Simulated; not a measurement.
# Bands by layer and vacuum level of monolayer HfS3

Aim: the bands that angle-resolved photoemission would see on monolayer HfS3, and the vacuum level. Spin–orbit coupling is left out of the bands unless a step names it.

Main program and level: unnamed code; DFT, LDA, plane-wave PAW, default files, scalar-relativistic.

## 1. Set-up

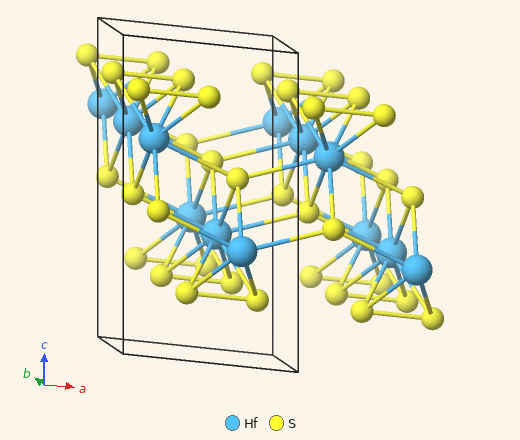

Start, viewed slightly off an axis; hafnium blue, sulfur yellow. 2×3×1 cells are drawn.

## 2. The crystal that the slab is cut from

The crystal itself, as given and without relaxation, is the reference for what the surface changes.

Contents of input.yaml:

```yaml
crystal:
  lattice:
    - [5.1340115123, 0.0, 0.0]
    - [0.0, 3.59888445, 0.0]
    - [-1.205881944, 0.0, 9.0894540011]
  atoms:
    - { symbol: Hf, position: [0.71441515, 0.25, 0.34864046] }
    - { symbol: Hf, position: [0.28558485, 0.75, 0.65135954] }
    - { symbol: S, position: [0.47284278, 0.75, 0.17804855] }
    - { symbol: S, position: [0.52715722, 0.25, 0.82195145] }
    - { symbol: S, position: [0.76229764, 0.75, 0.55190101] }
    - { symbol: S, position: [0.23770236, 0.25, 0.44809899] }
    - { symbol: S, position: [0.12427096, 0.25, 0.82181522] }
    - { symbol: S, position: [0.87572904, 0.75, 0.17818478] }
kpoints:
  mp_grid: { grid: [6, 8, 4] }
scf:
  occupations: { method: fermi_dirac, width: 0.02 }
  n_extra_bands: 12
hamiltonian:
  xc: lda
  pseudopotentials: { kind: paw }
output:
  forces: true
  stress: true
  efg: { contact_densities: true }
  dos:
    projected: true
    de: 0.05
    e_range: [-30, 12]
    nscf_kmesh: { grid: [8, 12, 6] }
```

Command:

```
$ dft run input.yaml --threads 4 --pin off --max-ram 12288MiB --backend cpu --events-out ev --progress --plain --runs-dir out
```

Numbers of over 12 decimals in the logs are rounded to 6 here.

Log:

```text
scf.n_extra_bands = 12 over 44 filled bands (N_el = 88.0): the run solves 56 bands
Hf: output.efg is read without spin–orbit coupling, which moves field gradients at and beside such atoms by some per cent and up to a factor of two; PAW files take it under magnetization.noncollinear and magnetization.spin_orbit
Engine: dft, x86_64-unknown-linux-gnu
Pseudopotentials: kind: paw
Pseudopotential: Hf, paw, valence charge 26, recommended cutoff 420 eV (normal), Hf.paw
Pseudopotential: S, paw, valence charge 6, recommended cutoff 420 eV (normal), S.paw
Functional definition: SPW92
  exchange = slater_x
  correlation = pw_c
Crystal: 8 atoms, lattice volume = 167.943 Å³
Basis set: ecut = 420 eV, 3297 PW (Γ)
Bands: 56, of which v1, the nominal top of the filled ones, is band 44 counted from 1 (43 counted from 0)
Symmetry: 4 space group operations
Space group: P21/m (ITA 11), of the structure as read, at distance tolerance 5.5e-5 Å
k-points: 70 of 192
Non-local potential: Hf, projectors of the file, l = 0: 3, l = 1: 2, l = 2: 2, l = 3: 3
Non-local potential: S, projectors of the file, l = 0: 2, l = 1: 2, l = 2: 2
PAW form: soft (Blöchl's): semilocal exchange-correlation on the pseudo side does not see the compensation charge
PAW frozen core: Hf, regenerated for the run's functional, and the local potential with it (the file was generated under x = pbe(κ = 0.804, μ = 0.219515), c = pbe(β = 0.066725))
PAW frozen core: S, regenerated for the run's functional, and the local potential with it (the file was generated under x = pbe(κ = 0.804, μ = 0.219515), c = pbe(β = 0.066725))
PAW one-centre angular grid: Hf, 590 points (default); XC on 64 Gauss nodes
PAW one-centre angular grid: S, 110 points (default); XC on 64 Gauss nodes
Initial density: superposition of atomic densities (neutral atoms: chi_scale 0, normalization atom), corrected by the library's trained network
Initial wavefunctions: pseudopotential atomic-orbital guess
Functional: x = slater, c = lda
SCF iter   1: F=—  HF=-36180.899636 eV  |F-HF|=—  |Δ(HF+E_count)|=         —  Δρ=7.83e-3  dr2=2.09e-1  ethr=1.77e-3  ⟨swp⟩=6.0  Hψ=15301  notcnv=0  defer=8
preconditioner: auto → Resta (q_TF=auto, 2.450 Å⁻¹)  ε∞=5.2  [insulator: Δε(μ)=0.849 eV  Ē_g=11.871 eV  σ=0.020 eV  W_gap=1.00  n_scr=40 (ndim 8)  ℏωp=24.3 eV  f_vac=0.067  D(μ)=0.00/eV (n_scr^D=0)  ε∞_Penn≈5.2]
SCF iter   2: F=—  HF=-36180.865751 eV  |F-HF|=—  |Δ(HF+E_count)|=   3.39e-2  Δρ=3.31e-3  dr2=1.10e-2  ethr=2.38e-4  ⟨swp⟩=2.6  Hψ=5178  notcnv=0  defer=373
SCF iter   3: F=—  HF=-36180.863546 eV  |F-HF|=—  |Δ(HF+E_count)|=   2.20e-3  Δρ=1.55e-3  dr2=2.93e-3  ethr=1.25e-5  ⟨swp⟩=2.0  Hψ=6335  notcnv=0  defer=373
SCF iter   4: F=—  HF=-36180.863025 eV  |F-HF|=—  |Δ(HF+E_count)|=   5.21e-4  Δρ=6.03e-4  dr2=4.98e-4  ethr=3.33e-6  ⟨swp⟩=2.1  Hψ=6229  notcnv=0  defer=373
SCF iter   5: F=—  HF=-36180.862945 eV  |F-HF|=—  |Δ(HF+E_count)|=   7.96e-5  Δρ=1.31e-4  dr2=3.45e-5  ethr=5.65e-7  ⟨swp⟩=2.8  Hψ=7127  notcnv=0  defer=373
SCF iter   6: F=—  HF=-36180.862941 eV  |F-HF|=—  |Δ(HF+E_count)|=   4.30e-6  Δρ=2.86e-5  dr2=1.99e-6  ethr=3.92e-8  ⟨swp⟩=2.8  Hψ=6494  notcnv=0  defer=373
SCF iter   7: F=—  HF=-36180.862941 eV  |F-HF|=—  |Δ(HF+E_count)|=   2.29e-7  Δρ=7.23e-6  dr2=1.47e-7  ethr=2.26e-9  ⟨swp⟩=2.0  Hψ=6625  notcnv=0  defer=373
SCF iter   8: F=-36180.862941 eV  HF=-36180.862941 eV  |F-HF|=8.99e-9  |Δ(HF+E_count)|=   1.98e-8  Δρ=2.38e-6  dr2=1.44e-8  ethr=1.14e-10  ⟨swp⟩=9.6  Hψ=16397  notcnv=0
SCF 1 converged in 8 iterations: F = -36180.862941 eV  dr2 = 1.44e-8
  greatest PAW one-centre occupation: 0.998 electrons in one spin orbital (limit 2), on the Hf atom at site 1 (counted from 0), in its partial waves of l = 3
NSCF: frozen V_eff on 182 k-points
SCF converged after 8 iterations
Free energy (F): -36180.862941 eV
Harris-Foulkes:  -36180.862941 eV  (|F-HF|=8.99e-9)
Internal energy: -36180.862941 eV  (E = F + TS)
E sigma→0 (E₀):  -36180.862941 eV
Fermi energy:    9.007871 eV
--- Per-component energies (eV) ---
  E_band       = -423.415622
  E_kinetic    = 1486.855662
  E_local      = -18214.247551  (includes V_loc(G=0)·N_el)
  E_nonlocal   = -2287.877015
  E_hartree    = 8423.678755
  E_xc         = -1172.036830
  E_vxc        = -1058.994380  (∫ρ·V_xc dr)
  E_paw        = -16781.348258  (= ΣΔE_a)
  E_vpaw       = 2803.484358  (= ΣTr[D̂ρ^β])
  E_aug_tail   = 0.000006  (compensation charges beyond the density's cutoff)
  E_ewald      = -7641.721380
  E_core_change = 5.833670  (= ΣΔE_core)
  E_smearing   = -0.000000  (= −TS)
  E_closure    = -0.000000  (closes the sum)
  Σ components = -36180.862941   (vs F -36180.862941, Δ=0.00e0)
--- Forces (eV/Å), atoms counted from 1 ---
  atom   1  Hf     0.00331046     0.00000000     0.02986955
  atom   2  Hf    -0.00331046    -0.00000000    -0.02986955
  atom   3  S     -0.19665505    -0.00000000     0.19028377
  atom   4  S      0.19665505     0.00000000    -0.19028377
  atom   5  S     -0.00451231     0.00000000    -0.01420163
  atom   6  S      0.00451231    -0.00000000     0.01420163
  atom   7  S     -0.19829530    -0.00000000    -0.21835109
  atom   8  S      0.19829530     0.00000000     0.21835109
  max |Σ_I F_I| component: 2.78e-17 eV/Å
--- Stress (GPa, compression-positive) ---
       -3.798894       0.000000       0.020476
        0.000000      -4.432345      -0.000000
        0.020476      -0.000000      -3.708007
  P = ⅓ Tr σ = -3.9797 GPa (-39.797 kbar)
--- PAW observables at the nuclei: V_zz in 10²¹ V/m², potentials from the cell's mean, atoms counted from 1 ---
  atom   1  Hf V_zz =    -2.344222   η = 0.0728   by run symmetry: allowed
            electrostatic potential = -14173.253263 V   contact ρ = 7500146.556039 e/Å³
  atom   2  Hf V_zz =    -2.344222   η = 0.0728   by run symmetry: allowed
            electrostatic potential = -14173.253263 V   contact ρ = 7500146.556039 e/Å³
  atom   3  S  V_zz =   +22.190204   η = 0.1205   by run symmetry: allowed
            electrostatic potential = -1634.569610 V   contact ρ = 19608.684151 e/Å³
  atom   4  S  V_zz =   +22.190204   η = 0.1205   by run symmetry: allowed
            electrostatic potential = -1634.569610 V   contact ρ = 19608.684151 e/Å³
  atom   5  S  V_zz =    -1.932533   η = 0.8251   by run symmetry: allowed
            electrostatic potential = -1635.540618 V   contact ρ = 19602.242824 e/Å³
  atom   6  S  V_zz =    -1.932533   η = 0.8251   by run symmetry: allowed
            electrostatic potential = -1635.540618 V   contact ρ = 19602.242824 e/Å³
  atom   7  S  V_zz =   +22.300087   η = 0.1231   by run symmetry: allowed
            electrostatic potential = -1634.583677 V   contact ρ = 19608.780531 e/Å³
  atom   8  S  V_zz =   +22.300087   η = 0.1231   by run symmetry: allowed
            electrostatic potential = -1634.583677 V   contact ρ = 19608.780531 e/Å³
--- Band table (eV; the first three rows and the last of 70) ---
  k-point 0: bands = [... 40 lower, 8.0875, 8.2259, 8.4043, 8.5148, 9.5388, 10.1875, 12.1897, 12.2853, ... 8 higher]
  k-point 1: bands = [... 40 lower, 8.1326, 8.2214, 8.3805, 8.4980, 9.4928, 10.2341, 12.1774, 12.2930, ... 8 higher]
  k-point 2: bands = [... 40 lower, 8.1502, 8.2151, 8.3574, 8.4891, 9.4635, 10.2637, 12.1666, 12.3004, ... 8 higher]
  k-point 69: bands = [... 40 lower, 6.9574, 6.9574, 7.4247, 7.4247, 10.2639, 10.2639, 12.0482, 12.0482, ... 8 higher]
```

Elapsed: 17 s, on 4 threads of Intel Xeon Gold 6455B (Sapphire Rapids), shared host; peak memory 1.1 GiB.

In the SCF lines HF is the Harris–Foulkes energy and dr2 the Hartree energy of the density residual, in eV; the loop may stop once dr2 is under the threshold and the program's other checks hold. Hψ counts applications of the Hamiltonian.

This step gave:

```yaml
free_energy: -36180.8629 eV
fermi_energy: 9.008 eV
symmetry_operations: 4
pressure: -3.980 GPa
gap_on_the_k_mesh: 0.9346 eV
zero_of_energy: valence-band maximum
share_of_occupied_states_in_no_projected_shell: 0.006 of the occupied states in the window
```

Recipe: projected DOS times atomic cross section and asymmetry factor (linear light, 54.7° from the polarisation), occupied states only, Fermi edge at 20 K, a Lorentzian width of 0.2 eV growing by 0.08 eV per eV of binding energy, and a resolution of 0.6 eV. Curves are cut 10 eV under the photon energy, above any shell that the free atom's threshold puts out of reach, or at the lower edge of the window: 9.4 eV at 21.2 eV, 16.7 eV at 150 eV, 16.7 eV at 1486.7 eV and 16.7 eV at 5950 eV. Matrix elements of the solid and inelastic losses aren't modelled, nor non-dipole terms, which matter above 3 keV.

Share of each shell in the spectrum's area (%), by photon energy:

| shell | 21.2 eV | 150 eV | 1486.7 eV | 5950 eV |
| --- | --- | --- | --- | --- |
| Hf 5d | 43.5 | 0.2 | 2.5 | 10.0 |
| Hf 4f | 0.0 | 84.3 | 89.9 | 65.4 |
| S 3s | 0.0 | 4.2 | 4.5 | 19.5 |
| S 3p | 56.2 | 11.2 | 2.9 | 3.7 |

At this lattice the functional leaves a pressure of -4.0 GPa, which narrows the bands against the functional's own equilibrium.

## 3. Relaxing the atoms

System of this step: HfS3. The cell holds 8 atoms: 6 S and 2 Hf. Cell: a = 5.134 Å, b = 3.599 Å, c = 20.853 Å, α = 90.0°, β = 90.0°, γ = 90.0°. It derives from HfS3. How the cell was made: sheets cut from a layered crystal; 1 sheet. Regions: L1, 2 atoms (2 S); L2, 1 atom (1 Hf); L3, 1 atom (1 S); in, 2 atoms (1 S and 1 Hf); rest, 2 atoms (2 S). Vacuum lies along c.

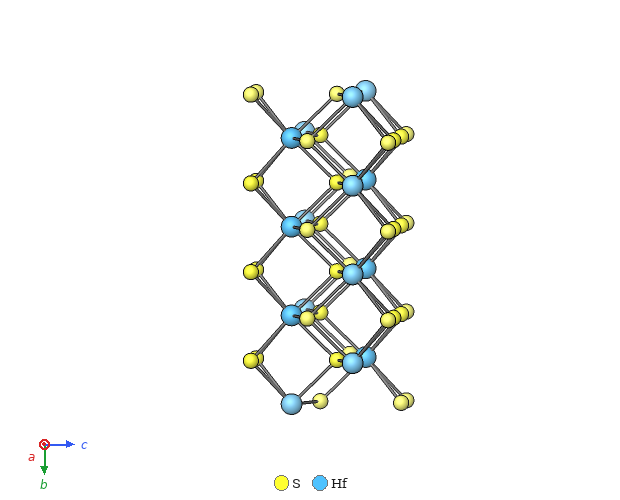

The cell of this step (sulfur yellow, hafnium blue). 1×3×1 cells are drawn. Some periodic images of atoms are drawn too.

Levels and vacuum steps follow bond lengths, so the atoms are relaxed first. A dispersion term is on. Its parameters are those fitted for PBE, a rough choice beside LDA, which binds strongly by itself.

Contents of input.yaml:

```yaml
crystal:
  lattice:
    - [5.134011512, 0.0, 0.0]
    - [0.0, 3.59888445, 0.0]
    - [0.0, 0.0, 20.8527257907]
  atoms:
    - { symbol: S, position: [0.334096412, 0.25, 0.64033479] }
    - { symbol: S, position: [0.93124215, 0.25, 0.640275409] }
    - { symbol: Hf, position: [0.132592846, 0.75, 0.565975815] }
    - { symbol: S, position: [0.632666559, 0.75, 0.52262303] }
    - { symbol: S, position: [0.132452405, 0.25, 0.47737697] }
    - { symbol: Hf, position: [0.632526118, 0.25, 0.434024185] }
    - { symbol: S, position: [0.833876814, 0.75, 0.359724591] }
    - { symbol: S, position: [0.431022552, 0.75, 0.35966521] }
kpoints:
  mp_grid: { grid: [4, 6, 1] }
scf:
  occupations: { method: fermi_dirac, width: 0.02 }
  n_extra_bands: 8
hamiltonian:
  xc: lda
  pseudopotentials: { kind: paw }
  dispersion: d3bj
output:
  forces: true
  write_potential: true
  volumetric_format: []
relax:
  f_tol: 0.03
  max_steps: 45
```

Log:

```text
Warning: the engine holds no damping parameters fitted to this dispersion correction and functional, so the run takes those fitted to pbe (hamiltonian.dispersion, under Limitations)
[...]
Crystal: 8 atoms, lattice volume = 385.290 Å³
Basis set: ecut = 420 eV, 7517 PW (Γ)
Bands: 52, of which v1, the nominal top of the filled ones, is band 44 counted from 1 (43 counted from 0)
Symmetry: 4 space group operations
[...]
k-points: 12 of 24
[...]
SCF iter   1: F=—  HF=-36182.942546 eV  |F-HF|=—  |Δ(HF+E_count)|=         —  Δρ=5.12e-3  dr2=2.47e-1  ethr=1.77e-3  ⟨swp⟩=8.1  Hψ=2714  notcnv=0
[...]
SCF iter   6: F=-36182.905003 eV  HF=-36182.905001 eV  |F-HF|=2.64e-6  |Δ(HF+E_count)|=   5.13e-5  Δρ=3.64e-5  dr2=6.61e-6  ethr=2.56e-8  ⟨swp⟩=13.1  Hψ=7605  notcnv=0
SCF 1 converged in 6 iterations: F = -36182.905003 eV  dr2 = 6.61e-6
[...]
relax step   1: F+E_penalty+E_count = -36182.90500328 eV  Δ(F+E_penalty+E_count) = +0.000e0 eV  max|allowed force component| = 3.946e-1 eV/Å  Δτ_max = 0.0000 Å  (6 SCF iters, dr2 threshold 2.25e-5 eV, accepted)
[...]
iter 1 solved again at ethr=3.27e-4 eV; its pass at ethr=3.10e-3 eV (dr2=2.87e-1 eV) is discarded
[...]
SCF iter   6: F=-36182.936276 eV  HF=-36182.936275 eV  |F-HF|=1.22e-6  |Δ(HF+E_count)|=   1.10e-5  Δρ=4.78e-5  dr2=8.46e-6  ethr=1.11e-8  ⟨swp⟩=12.0  Hψ=6666  notcnv=0
SCF 2 converged in 6 iterations: F = -36182.936276 eV  dr2 = 8.46e-6
relax step   2: F+E_penalty+E_count = -36182.93627595 eV  Δ(F+E_penalty+E_count) = -3.127e-2 eV  max|allowed force component| = 3.595e-1 eV/Å  Δτ_max = 0.1962 Å  (6 SCF iters, dr2 threshold 9.73e-6 eV, accepted)
SCF iter   1: F=—  HF=-36183.018030 eV  |F-HF|=—  |Δ(HF+E_count)|=         —  Δρ=4.42e-3  dr2=5.08e-2  ethr=7.59e-4  ⟨swp⟩=5.0  Hψ=1552  notcnv=0  defer=28
[...]
SCF iter   5: F=-36183.002052 eV  HF=-36183.002058 eV  |F-HF|=6.13e-6  |Δ(HF+E_count)|=   2.90e-5  Δρ=5.04e-5  dr2=7.88e-6  ethr=9.18e-9  ⟨swp⟩=10.2  Hψ=6412  notcnv=0
SCF 3 converged in 5 iterations: F = -36183.002052 eV  dr2 = 7.88e-6
relax step   3: F+E_penalty+E_count = -36183.00205166 eV  Δ(F+E_penalty+E_count) = -6.578e-2 eV  max|allowed force component| = 1.541e-1 eV/Å  Δτ_max = 0.0816 Å  (5 SCF iters, dr2 threshold 8.08e-6 eV, accepted)
[...]
relax step   4: F+E_penalty+E_count = -36183.00486231 eV  Δ(F+E_penalty+E_count) = -2.811e-3 eV  max|allowed force component| = 8.938e-3 eV/Å  Δτ_max = 0.0135 Å  (4 SCF iters, dr2 threshold 4.37e-6 eV, accepted)
[...]
SCF iter   4: F=-36183.004863 eV  HF=-36183.004863 eV  |F-HF|=4.44e-10  |Δ(HF+E_count)|=   1.35e-9  Δρ=7.56e-7  dr2=3.14e-9  ethr=1.14e-10  ⟨swp⟩=9.3  Hψ=4610  notcnv=0
SCF 5 converged in 4 iterations: F = -36183.004863 eV  dr2 = 3.14e-9
relax step   5: F+E_penalty+E_count = -36183.00486302 eV  Δ(F+E_penalty+E_count) = -7.181e-7 eV  max|allowed force component| = 8.820e-3 eV/Å  Δτ_max = 0.0000 Å  (4 SCF iters, accepted)
NSCF: frozen V_eff on 12 k-points
the band table was solved once a step of the walk had ended and its energy, with any forces and stress, was formed, with the checks that follow a solve (3184 applications of the Hamiltonian). They found nothing against the state; the energy, forces and stress were not computed again (output.eigenvalues in the input reference)
WARN: The output density's exchange-correlation potential varies sharply where the density is thin. Do not read a vacuum level from v_tot or v_xc, or from such a field of the output density. On a cell that repeats whose density bears no net charge and no dipole along the vacuum's axis use v_es (v_loc + v_h of the components); under efield.dipole_correction with no amplitude use v_es + v_field, which holds any externa [...]
SCF converged after 4 iterations
Free energy (F): -36183.004863 eV
[...]
Internal energy: -36183.004863 eV  (E = F + TS)
E sigma→0 (E₀):  -36183.004863 eV
Fermi energy:    0.766907 eV
[...]
--- Forces (eV/Å), atoms counted from 1 ---
  atom   1  S      0.00482580     0.00000000    -0.00014803
  atom   2  S     -0.00470493    -0.00000000     0.00007145
  atom   3  Hf    -0.00016161    -0.00000000     0.00737908
  atom   4  S      0.00003830    -0.00000000     0.00881960
  atom   5  S     -0.00003830    -0.00000000    -0.00881960
  atom   6  Hf     0.00016161    -0.00000000    -0.00737908
  atom   7  S      0.00470493     0.00000000    -0.00007145
  atom   8  S     -0.00482580    -0.00000000     0.00014803
  max |Σ_I F_I| component: 1.03e-18 eV/Å
--- Band table (eV; the first three rows and the last of 12) ---
  k-point 0: bands = [... 40 lower, -0.2257, -0.1010, 0.0428, 0.2476, 1.2849, 2.0978, 3.8826, 4.0737, ... 4 higher]
  k-point 1: bands = [... 40 lower, -0.6928, -0.5170, -0.1771, -0.1249, 2.1683, 2.8925, 4.0238, 4.2550, ... 4 higher]
  k-point 2: bands = [... 40 lower, -1.2834, -1.2147, -0.5201, -0.4355, 3.4192, 3.5730, 4.1839, 4.4382, ... 4 higher]
  k-point 11: bands = [... 40 lower, -1.2076, -1.2076, -0.7959, -0.7959, 1.8322, 1.8322, 3.8049, 3.8049, ... 4 higher]
--- Relaxed structure (5 steps of the walk, 5 accepted, 0 SCFs on fresh bases) ---
  F+E_penalty+E_count = -36183.00486302 eV   max|allowed force component| = 8.820e-3 eV/Å
  atoms:
    - { symbol: S, position: [0.335847, 0.250000, 0.634845] }
    - { symbol: S, position: [0.929239, 0.250000, 0.634835] }
    - { symbol: Hf, position: [0.132563, 0.750000, 0.563109] }
    - { symbol: S, position: [0.632557, 0.750000, 0.523699] }
    - { symbol: S, position: [0.132562, 0.250000, 0.476301] }
    - { symbol: Hf, position: [0.632556, 0.250000, 0.436891] }
    - { symbol: S, position: [0.835880, 0.750000, 0.365165] }
    - { symbol: S, position: [0.429272, 0.750000, 0.365155] }
```

Run time: 11 s. Hardware: 4 threads; peak memory 0.91 GiB.

The steps of the relaxation:

| step | energy less that of the first step (eV) | largest force component (eV/Å) |
| --- | --- | --- |
| 1 | 0.0000 | 0.3946 |
| 2 | -0.0313 | 0.3595 |
| 3 | -0.0970 | 0.1541 |
| 4 | -0.0999 | 0.0089 |
| 5 | -0.0999 | 0.0088 |

Forces are held to the 4 operations that the run works with; a distortion that breaks them can't arise in this run.

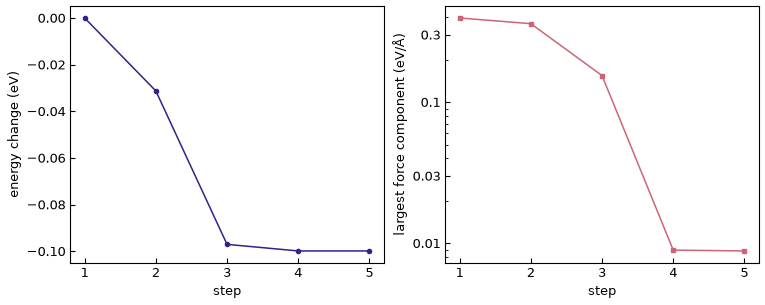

Energy and largest force along the relaxation.

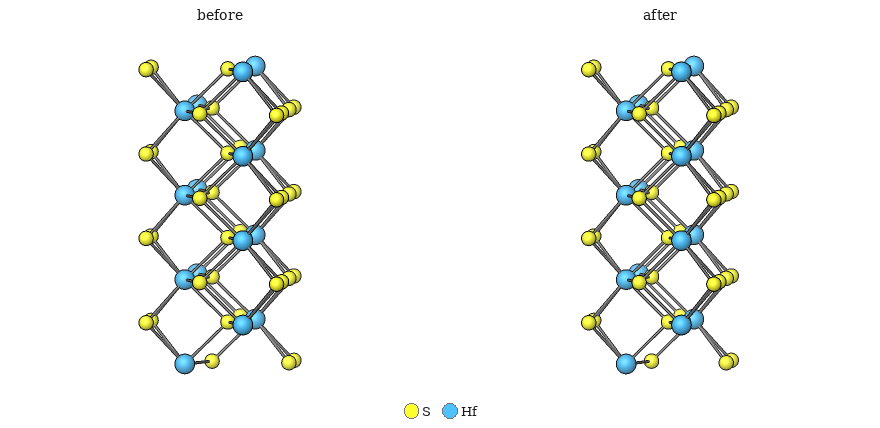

Before and after, at one scale.

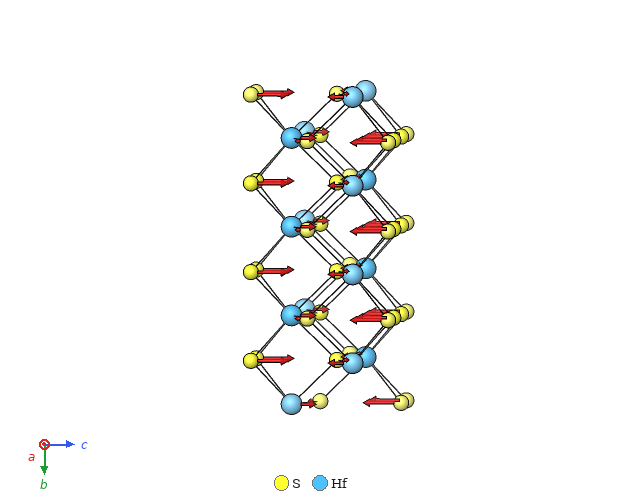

Displacements in the relaxation, exaggerated; the longest in the cell stands for 0.11 Å. 1×3×1 cells are drawn. Some periodic images of atoms are drawn too.

The atoms that moved most (Å):

| atom | dx | dy | dz | length |
| --- | --- | --- | --- | --- |
| S8 | -0.009 | 0.000 | 0.114 | 0.115 |
| S1 | 0.009 | 0.000 | -0.114 | 0.115 |
| S7 | 0.010 | 0.000 | 0.113 | 0.114 |
| S2 | -0.010 | 0.000 | -0.113 | 0.114 |
| Hf3 | 0.000 | 0.000 | -0.060 | 0.060 |
| Hf6 | 0.000 | 0.000 | 0.060 | 0.060 |
| S4 | -0.001 | 0.000 | 0.022 | 0.022 |
| S5 | 0.001 | 0.000 | -0.022 | 0.022 |

A gap read on the k-mesh alone can miss the band edges.

Numbers from this step:

| Item | Value |
| --- | --- |
| free energy | -36183.0049 eV |
| Fermi energy | 0.7669 eV |
| gap on the k-mesh | 1.037 eV |
| ionisation potential, upper face | 6.135 eV |
| upper vacuum level less the lowest empty level (Kohn–Sham affinity) | 5.097 eV |
| ionisation potential, lower face | 6.135 eV |

The relaxation ends 12 meV an atom lower, with a largest force component of 0.0088 eV/Å.

(Continued in part 2 of 3.)

[Logs are printed without paths, hosts, clocks, repeated set-up lines and the standing remarks that a program may print on its own settings, such as how far it seeks lower states.]

[Hosts, paths, dates, database ids (printed as entryN), source tags and the programs' standing remarks are cut or masked in the printed files.]

[Maps of the electrostatic potential energy from the program leave out the sawtooth potential of an applied field or a dipole correction, so their vacuum need not be flat; work functions include it.]
